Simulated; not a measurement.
## Electronic structure of Sm in real space

```xyz
2
Lattice="3.6681 0.0000 0.0000 -1.8341 3.1767 0.0000 0.0000 0.0000 5.9149" Properties=species:S:1:pos:R:3 pbc="T T T"
Sm    1.8341    1.0589    4.4362
Sm    0.0000    2.1178    1.4787
```

Space group P6₃/mmc; the SCF solution may not be the lowest one; no Hubbard U on the f states and no spin–orbit coupling; the program warned that an open shell was started evenly filled; spin-polarised.

Method: Kohn-Sham DFT of a periodic cell, LDA, built-in PAW.

The density is the valence pseudo-density of a PAW calculation; it isn't the true density close to the nuclei.

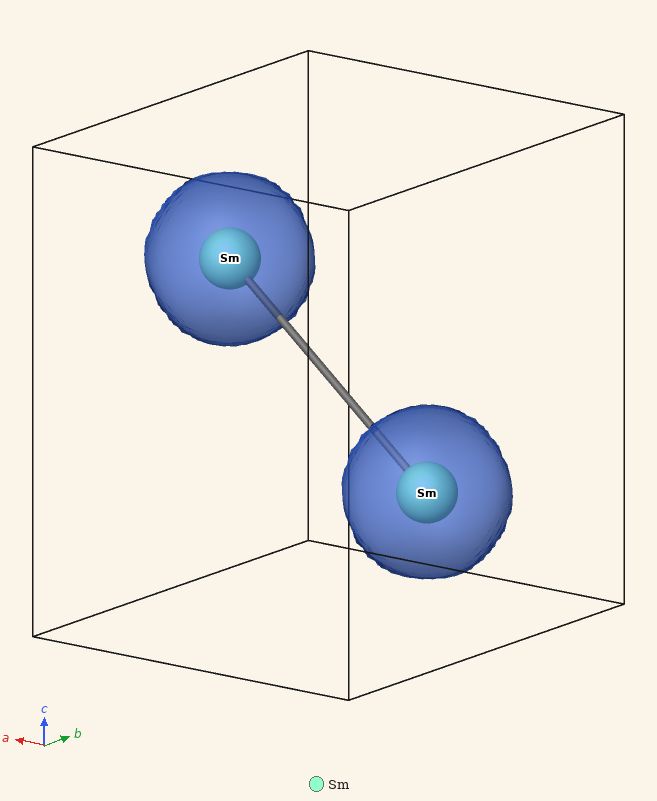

Figure 1. Isosurface of the spin density (up minus down) at +0.2 e/Å³ (blue), seen at an oblique angle. Sticks mark near contacts.

**Where is the spin, and how is it ordered?**

The spin density sits on Sm: +6.0 μB (×2) in one cell of 2 atoms: parallel moments (a ferromagnetic arrangement) in this solution. The cell of the calculation (2 atoms) carries 12.7 μB of net spin moment.

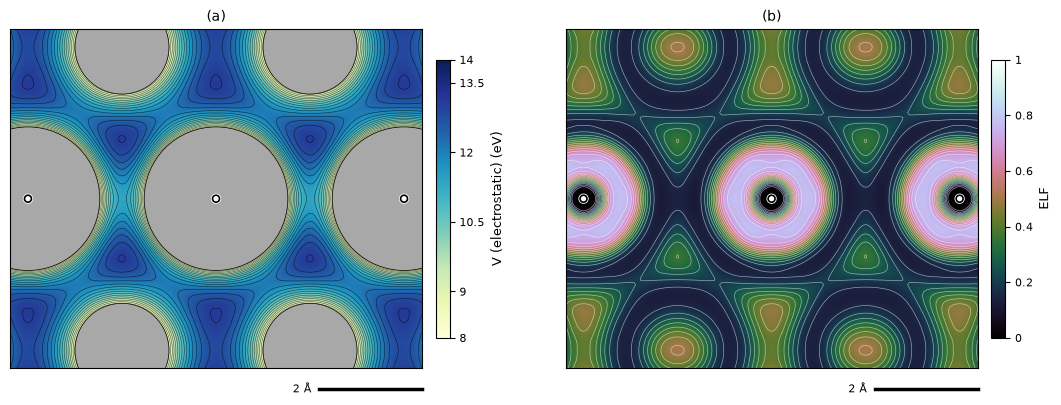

Figure 2. (a) electrostatic potential energy of an electron; (b) ELF on the (010) plane of the conventional cell. Circles mark the nuclei in the plane (Sm). Grey discs cover the atomic cores in the potential map.

**Interpret the plot.**

- Atoms in the plane: Sm.
- The features right at Sm lie inside the PAW spheres, where the map follows smoothed inner orbitals and isn't to be read closely.
- Outside the cores the potential energy rises away from the atoms and is highest about 2.2 Å from the nearest atoms; its zero is arbitrary.

The LDA single point behind this (2 atoms in its input) needed 19 s of wall time on 2 threads of Arm Neoverse V2, with a peak memory of 0.38 GiB. Launch command: `dft run input.yaml --threads 2 --pin off --max-ram 5632MiB --backend cpu --events-out ev --progress --plain --runs-dir out`. The host was shared with other jobs. The program was a development build.
